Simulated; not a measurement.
Run report: Hf₄Si₆C, single-point calculation

Hf₄Si₆C (defect cell, 11 atoms in the cell), computed with DFT, PBE, plane waves, PAW, no spin polarisation.

The structure derives from an entry of the Crystallography Open Database. Figures and captions count atoms from 1; the log counts them from 0 in places.

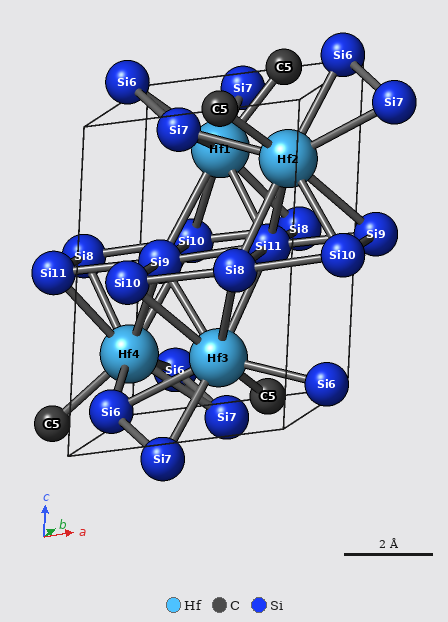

*The structure (ball-and-stick view of the cell of the calculation, seen slightly off an axis; bonded neighbours outside the cell are drawn too; atoms are numbered from 1 in the order of the input).*

## Input
```yaml
crystal:
  lattice:
    - [-3.682534931, 0.0, 3.6597919835]
    - [-3.682534931, 0.0, -3.6597919835]
    - [-1.8412674655, -7.2960000599, 0.0]
  atoms:
    - { symbol: Hf, position: [0.4454166909, 0.6782169401, 0.8115939198] }
    - { symbol: Hf, position: [0.9189080311, 0.1451864675, 0.809185527] }
    - { symbol: Hf, position: [0.5696301591, 0.3809892329, 0.2039476404] }
    - { symbol: Hf, position: [0.0232949082, 0.8274094166, 0.2040874729] }
    - { symbol: C, position: [0.6875930933, 0.8005358428, 0.0239801921] }
    - { symbol: Si, position: [0.0839022717, 0.3743087111, 0.0815174468] }
    - { symbol: Si, position: [0.4078662211, 0.122501611, 0.9425341414] }
    - { symbol: Si, position: [0.7366652282, 1.0085482484, 0.5023538475] }
    - { symbol: Si, position: [0.2408547708, 0.5062592092, 0.5073887554] }
    - { symbol: Si, position: [0.2385257275, -0.0004213363, 0.5078543083] }
    - { symbol: Si, position: [0.7452030348, 0.5043257933, 0.5141162021] }
basis:
  xc_grid: 2
kpoints:
  mp_grid: { grid: [5, 5, 3], shift: [0.5, 0.5, 0.5] }
hamiltonian:
  xc: pbe
  pseudopotentials: { kind: paw, source: dft }
scf:
  occupations: { method: gaussian, width: 0.1 }
  eigensolver: { kind: davidson }
output:
  forces: true
  eigenvalues: true
```

Machine: 4 threads of Arm Neoverse V1, 24 GiB of memory available, shared host.

Launch command:
```bash
dft run input.yaml --threads 4 --pin off --max-ram 10240MiB --backend cpu --events-out ev --progress --plain --runs-dir out
```

## What the program printed
```
Engine: dft, aarch64-unknown-linux-gnu
Pseudopotentials: kind: paw
Pseudopotential: Hf, paw, valence charge 26, recommended cutoff 520 eV (normal), Hf.paw
Pseudopotential: C, paw, valence charge 4, recommended cutoff 820 eV (normal), C.paw
Pseudopotential: Si, paw, valence charge 4, recommended cutoff 460 eV (normal), Si.paw
Functional definition: PBE
  parameter kappa = 0.804
  parameter beta = 0.06672455060314922
  exchange = pbe_x(kappa = kappa, mu = beta*pi^2/3)
  correlation = pbe_c(beta = beta)
Crystal: 11 atoms, lattice volume = 196.661 Å³
Basis set: ecut = 820 eV, 10467 PW (Γ), exchange–correlation on 100×100×144 points (8 copies of the dense FFT grid, shifted against one another)
Bands: 80, of which v1, the nominal top of the filled ones, is band 66 counted from 1 (65 counted from 0)
Symmetry: 1 space group operations
Space group: P1 (ITA 1), of the structure as read, at distance tolerance 5.8e-5 Å
k-points: 38 of 75 (time reversal used)
Non-local potential: Hf, projectors of the file, l = 0: 3, l = 1: 3, l = 2: 2, l = 3: 3
Non-local potential: C, projectors of the file, l = 0: 2, l = 1: 2
Non-local potential: Si, projectors of the file, l = 0: 2, l = 1: 3, l = 2: 1
PAW form: soft (Blöchl's): semilocal exchange-correlation on the pseudo side does not see the compensation charge
PAW one-centre angular grid: Hf, 590 points (default); XC on 96 Gauss nodes
PAW one-centre angular grid: C, 110 points (default); XC on 64 Gauss nodes
PAW one-centre angular grid: Si, 110 points (default); XC on 64 Gauss nodes
Initial density: superposition of atomic densities (chi_scale 0.1, normalization cell, long waves kept (reshape's long-wave potential 0.03 eV rms))
Initial wavefunctions: pseudopotential atomic-orbital guess
Functional: x = pbe(κ = 0.804, μ = 0.2195149727645171), c = pbe(β = 0.06672455060314922)
SCF iter   1: F=—  HF=-67019.442492 eV  |F-HF|=—  |Δ(HF+E_count)|=         —  Δρ=3.72e-2  dr2=4.20e0  ethr=1.00e-1  ⟨swp⟩=4.4  Hψ=8390  notcnv=0
preconditioner: auto → Kerker (q_TF=auto, 2.553 Å⁻¹)  [metal: Δε(μ)=0.065 eV  Ē_g=10.909 eV  σ=0.100 eV  W_gap=0.35  n_scr=50 (ndim 8)  ℏωp=26.5 eV  f_vac=0.000  D(μ)=2.15/eV (n_scr^D=10)]
SCF iter   2: F=—  HF=-67019.253642 eV  |F-HF|=—  |Δ(HF+E_count)|=   1.89e-1  Δρ=2.26e-2  dr2=1.59e0  ethr=3.19e-3  ⟨swp⟩=4.3  Hψ=7536  notcnv=0
SCF iter   3: F=—  HF=-67019.005548 eV  |F-HF|=—  |Δ(HF+E_count)|=   2.48e-1  Δρ=7.72e-3  dr2=1.72e-1  ethr=1.20e-3  ⟨swp⟩=6.1  Hψ=7331  notcnv=0  defer=38
SCF iter   4: F=—  HF=-67018.947424 eV  |F-HF|=—  |Δ(HF+E_count)|=   5.81e-2  Δρ=2.98e-3  dr2=2.22e-2  ethr=1.30e-4  ⟨swp⟩=4.9  Hψ=8755  notcnv=0  defer=26
SCF iter   5: F=—  HF=-67018.943467 eV  |F-HF|=—  |Δ(HF+E_count)|=   3.96e-3  Δρ=1.41e-3  dr2=7.09e-3  ethr=1.68e-5  ⟨swp⟩=3.2  Hψ=6760  notcnv=0  defer=8
iter 6 solved again at ethr=5.19e-7 eV; its pass at ethr=5.37e-6 eV (dr2=6.85e-4 eV) is discarded
SCF iter   6: F=—  HF=-67018.943058 eV  |F-HF|=—  |Δ(HF+E_count)|=   4.08e-4  Δρ=4.37e-4  dr2=7.19e-4  ethr=5.19e-7  ⟨swp⟩=3.4  Hψ=12359  notcnv=0  defer=2
SCF iter   7: F=—  HF=-67018.943085 eV  |F-HF|=—  |Δ(HF+E_count)|=   2.67e-5  Δρ=1.76e-4  dr2=1.06e-4  ethr=5.19e-7  ⟨swp⟩=3.1  Hψ=6023  notcnv=0  defer=3
SCF iter   8: F=—  HF=-67018.943118 eV  |F-HF|=—  |Δ(HF+E_count)|=   3.28e-5  Δρ=1.41e-4  dr2=3.52e-5  ethr=8.06e-8  ⟨swp⟩=4.1  Hψ=8747  notcnv=0  defer=3
SCF iter   9: F=—  HF=-67018.943091 eV  |F-HF|=—  |Δ(HF+E_count)|=   2.70e-5  Δρ=5.28e-5  dr2=5.54e-6  ethr=2.67e-8  ⟨swp⟩=4.1  Hψ=8336  notcnv=0  defer=2
SCF iter  10: F=—  HF=-67018.943092 eV  |F-HF|=—  |Δ(HF+E_count)|=   1.19e-6  Δρ=2.05e-5  dr2=8.90e-7  ethr=4.20e-9  ⟨swp⟩=3.5  Hψ=7869  notcnv=0  defer=1
SCF iter  11: F=—  HF=-67018.943092 eV  |F-HF|=—  |Δ(HF+E_count)|=   3.79e-8  Δρ=6.41e-6  dr2=1.20e-7  ethr=6.74e-10  ⟨swp⟩=3.1  Hψ=6523  notcnv=0  defer=1
SCF iter  12: F=—  HF=-67018.943092 eV  |F-HF|=—  |Δ(HF+E_count)|=   4.97e-8  Δρ=4.93e-6  dr2=4.75e-8  ethr=9.06e-11  ⟨swp⟩=4.0  Hψ=8448  notcnv=0
SCF iter  13: F=-67018.943092 eV  HF=-67018.943092 eV  |F-HF|=5.63e-9  |Δ(HF+E_count)|=   3.66e-8  Δρ=1.81e-6  dr2=1.07e-8  ethr=3.60e-11  ⟨swp⟩=4.0  Hψ=7656  notcnv=0
SCF 1 converged in 13 iterations: F = -67018.943092 eV  dr2 = 1.07e-8
  Residual-converged pass: ⟨swp⟩=3.1  Hψ=5737  notcnv=0  max |occ|·‖R‖ = 6.0e-6 eV (tolerance 6.7e-6 eV)  dr2=1.07e-8  dr2_onsite=1.54e-9  max |Δocc| = 4.8e-9
  greatest PAW one-centre occupation: 0.995 electrons in one spin orbital (limit 2), on the Hf atom at site 1 (counted from 0), in its partial waves of l = 3
```

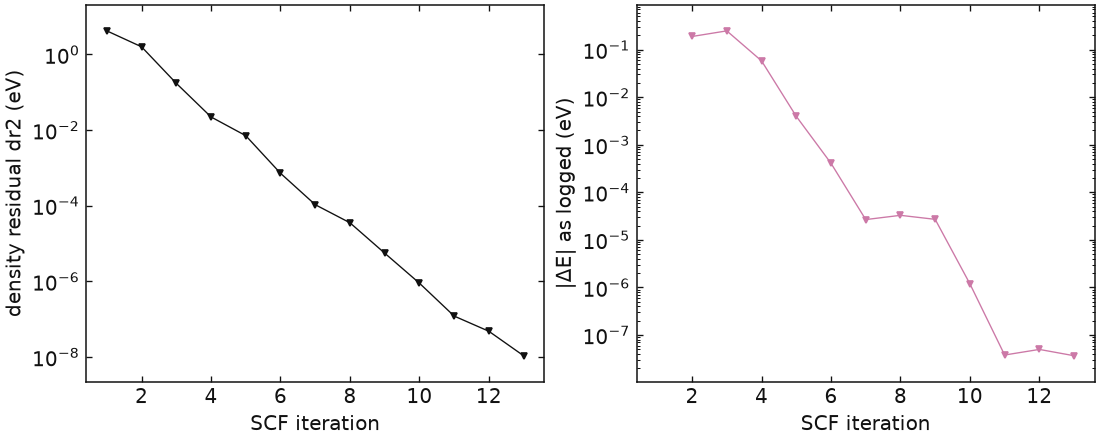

*Convergence of the self-consistent field: density residual dr2 and size of the energy change against the SCF iteration.*

The residual falls at every step.

```
SCF converged after 13 iterations
Free energy (F): -67018.943092 eV
Harris-Foulkes:  -67018.943092 eV  (|F-HF|=5.63e-9)
Internal energy: -67018.929100 eV  (E = F + TS)
E sigma→0 (E₀):  -67018.936096 eV
Entropy (-TS):   -0.013991 eV (-1.272 meV/atom)
Fermi energy:    12.846386 eV
--- Per-component energies (eV) ---
  E_band       = -398.062976
  E_kinetic    = 2101.883008
  E_local      = -42063.672188  (includes V_loc(G=0)·N_el)
  E_nonlocal   = 9918.529287
  E_hartree    = 15132.484976
  E_xc         = -2656.479416
  E_vxc        = -1383.140817  (∫ρ·V_xc dr)
  E_paw        = -32324.867209  (= ΣΔE_a)
  E_vpaw       = 763.358861  (= ΣTr[D̂ρ^β])
  E_aug_tail   = -0.000006  (compensation charges beyond the density's cutoff)
  E_ewald      = -17126.807553
  E_smearing   = -0.013991  (= −TS)
  E_closure    = 0.000000  (closes the sum)
  Σ components = -67018.943092   (vs F -67018.943092, Δ=0.00e0)
--- Forces (eV/Å), atoms counted from 1 ---
  atom   1  Hf     0.04955612     0.11207837     0.00082543
  atom   2  Hf    -0.08202460     0.12204197    -0.02235460
  atom   3  Hf     0.08768456    -0.15501310     0.02255657
  atom   4  Hf    -0.05915012    -0.12765652     0.03414409
  atom   5  C     -0.00414969     0.02292028    -0.00852571
  atom   6  Si     0.00512679     0.04768758     0.04554134
  atom   7  Si     0.00388456    -0.02471559    -0.03196830
  atom   8  Si    -0.03572433    -0.01716579    -0.04068740
  atom   9  Si     0.06201734    -0.00986683     0.04938235
  atom  10  Si    -0.05480794     0.01683123    -0.06806726
  atom  11  Si     0.02759040     0.01284294     0.01914998
  max |Σ_I F_I| component: 1.54e-5 eV/Å
--- Band table (eV; the first three rows and the last of 38) ---
  k-point 0: bands = ["-49.1981", "-49.1705", "-49.1620", "-49.0941", "-17.9245", "-17.8998", "-17.8919", "-17.8817", "-17.8500", "-17.8175", "-17.8058", "-17.7777", "-17.7476", "-17.7071", "-17.6800", "-17.6756", "0.7750", "0.7951", "0.7996", "0.8070", "0.8198", "0.8214", "0.8226", "0.8233", "0.8299", "0.8325", "0.8354", "0.8364", "0.8404", "0.8479", "0.8508", "0.8568", "0.8599", "0.8648", "0.8674", "0.8764", "0.8789", "0.8905", "0.8966", "0.9072", "0.9218", "0.9253", "0.9438", "0.9453", "1.2506", "2.4772", "3.9711", "5.4828", "5.5801", "5.7366", "7.6292", "7.9313", "8.0122", "9.1357", "9.4911", "9.5513", "9.8372", "10.3263", "10.5739", "10.6857", "10.9535", "11.0388", "11.2015", "11.3455", "11.5790", "12.2707", "12.9118", "13.2571", "14.6536", "14.8890", "15.0143", "15.1783", "15.3148", "15.6601", "15.8632", "16.0227", "16.1440", "16.2775", "16.7246", "16.9880"]
  k-point 1: bands = ["-49.1981", "-49.1705", "-49.1620", "-49.0941", "-17.9243", "-17.8969", "-17.8918", "-17.8806", "-17.8498", "-17.8176", "-17.8063", "-17.7778", "-17.7483", "-17.7083", "-17.6818", "-17.6758", "0.7835", "0.7985", "0.7999", "0.8073", "0.8201", "0.8215", "0.8227", "0.8232", "0.8307", "0.8328", "0.8360", "0.8362", "0.8403", "0.8481", "0.8511", "0.8566", "0.8598", "0.8647", "0.8682", "0.8767", "0.8792", "0.8904", "0.8968", "0.9072", "0.9220", "0.9255", "0.9443", "0.9455", "1.6588", "1.8883", "3.9046", "5.5067", "5.6185", "5.9572", "7.9352", "7.9958", "8.3160", "8.8671", "9.1361", "9.4510", "9.7961", "10.0258", "10.5920", "10.7347", "10.8755", "11.0568", "11.1820", "11.4351", "11.7171", "11.9755", "12.9819", "13.7645", "14.1687", "14.5211", "14.7087", "15.2046", "15.6034", "15.7604", "16.0411", "16.2169", "16.3785", "16.6424", "17.0073", "17.0980"]
  k-point 2: bands = ["-49.1981", "-49.1705", "-49.1620", "-49.0941", "-17.9241", "-17.8990", "-17.8920", "-17.8808", "-17.8501", "-17.8175", "-17.8064", "-17.7777", "-17.7480", "-17.7073", "-17.6806", "-17.6759", "0.7784", "0.7964", "0.7996", "0.8072", "0.8200", "0.8213", "0.8226", "0.8232", "0.8301", "0.8326", "0.8356", "0.8366", "0.8404", "0.8482", "0.8508", "0.8566", "0.8597", "0.8647", "0.8676", "0.8765", "0.8790", "0.8905", "0.8966", "0.9072", "0.9219", "0.9254", "0.9439", "0.9454", "1.3270", "2.3402", "3.9383", "5.4563", "5.6344", "5.8290", "7.6930", "7.9617", "8.2727", "9.1050", "9.2119", "9.4613", "9.7393", "10.1719", "10.5521", "10.6659", "10.9175", "11.0931", "11.2442", "11.4067", "11.6567", "12.1057", "12.9717", "13.2859", "14.6066", "14.7410", "14.9112", "15.2313", "15.3731", "15.7658", "15.8763", "16.3368", "16.4348", "16.6640", "16.7981", "17.0022"]
  k-point 37: bands = ["-49.1978", "-49.1705", "-49.1622", "-49.0943", "-17.9395", "-17.9179", "-17.9033", "-17.8764", "-17.8543", "-17.8166", "-17.8075", "-17.7598", "-17.7444", "-17.7166", "-17.6746", "-17.6599", "0.7860", "0.7956", "0.8066", "0.8096", "0.8197", "0.8200", "0.8256", "0.8258", "0.8321", "0.8332", "0.8341", "0.8371", "0.8406", "0.8471", "0.8509", "0.8562", "0.8600", "0.8648", "0.8697", "0.8775", "0.8792", "0.8913", "0.8980", "0.9078", "0.9217", "0.9262", "0.9443", "0.9468", "2.4197", "3.6990", "4.0342", "4.1467", "4.2021", "4.2875", "5.8818", "7.5154", "9.3157", "9.5420", "9.7945", "10.1089", "10.6323", "10.6820", "10.8427", "11.2493", "11.4601", "11.7445", "12.2916", "12.4746", "12.6911", "12.8562", "12.9365", "13.0491", "13.3849", "13.5959", "14.0534", "14.7476", "15.2966", "15.3965", "15.7604", "16.0544", "16.1210", "16.3402", "16.4437", "16.6597"]
```

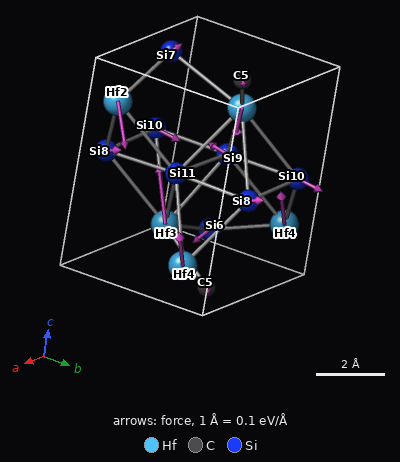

*Forces on the atoms as pink arrows (ball-and-stick view of the cell of the calculation, seen at an oblique angle; atoms are numbered from 1 in the order of the input).*

The largest act on Hf3 (0.18 eV/Å); Hf2 (0.15 eV/Å); Hf4 (0.14 eV/Å); Hf1 (0.12 eV/Å), among others. The geometry is not a stationary point of this energy.

## Summary

- outcome: converged
- electrons treated: 132
- free energy: −67018.9431 eV
- Fermi energy: 12.846 eV
- gap on the k-point mesh: none (metallic)
- largest force (length of the vector): 0.180 eV/Å
- wall time: 1.8 min (CPU time 7 min)
- peak memory: 1.6 GiB

Settings chosen away from the usual ones: hamiltonian.pseudopotentials set to {"kind": "paw", "source": "dft"}; kpoints.mp_grid.shift set to [0.5, 0.5, 0.5] (from [0.0, 0.0, 0.0]); scf.eigensolver.kind set to davidson; basis.ecutwfc removed. Spin–orbit coupling is left out, which matters for Hf.
